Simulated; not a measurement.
# Monte Carlo simulation of the spins in NaNiO₂

NaNiO₂ in the monoclinic space group C2/m, with a = 5.330 Å, b = 2.860 Å, c = 5.590 Å and β = 110.5°. Classical Heisenberg spins (640 of them), simulated by Monte Carlo with exchange couplings computed with PBEsol with a Hubbard term (U − J = 6.0 eV on Ni, a chosen value on which the result depends).

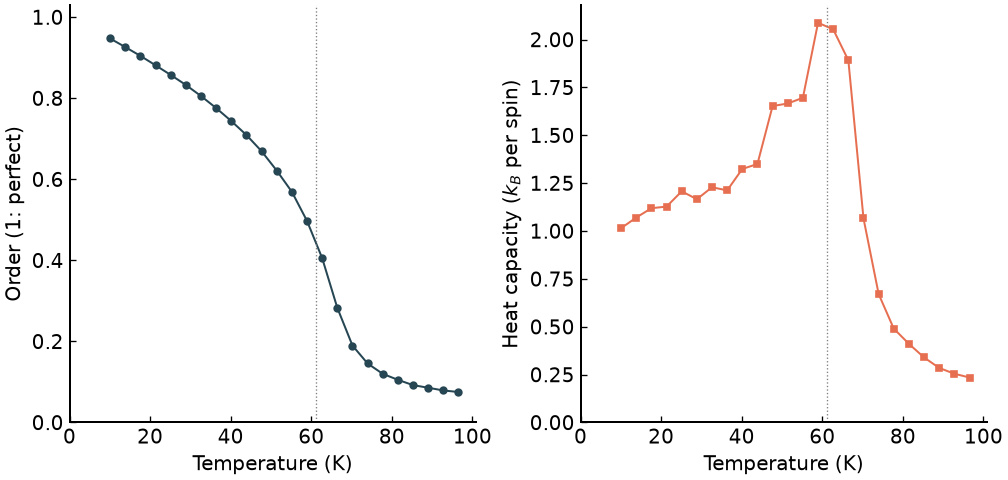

The heat capacity peaks near 61 K, where the antiferromagnetic order breaks down; the grid of temperatures makes this uncertain by some 4 K. Mean-field theory with the same couplings puts the transition at 84 K, about 40 % higher, because it leaves out the fluctuations of neighbouring spins. Couplings and temperature belong to the order that was computed; the real material may order differently. Above the peak a little order remains because the simulated piece of crystal is finite, and the scatter of the points is statistical. Towards low temperature the heat capacity tends to one k_B per spin, not to zero: the spins are classical vectors.

Measured cost: 22 min on 4 threads of Arm Neoverse V1, shared host (SCF, exchange couplings and bands, from a saved state, PBEsol+U, spin-polarised, NaNiO2, 8 atoms, k-mesh 6×12×6, cutoff 420 eV). The earlier runs whose files it reads are not counted.
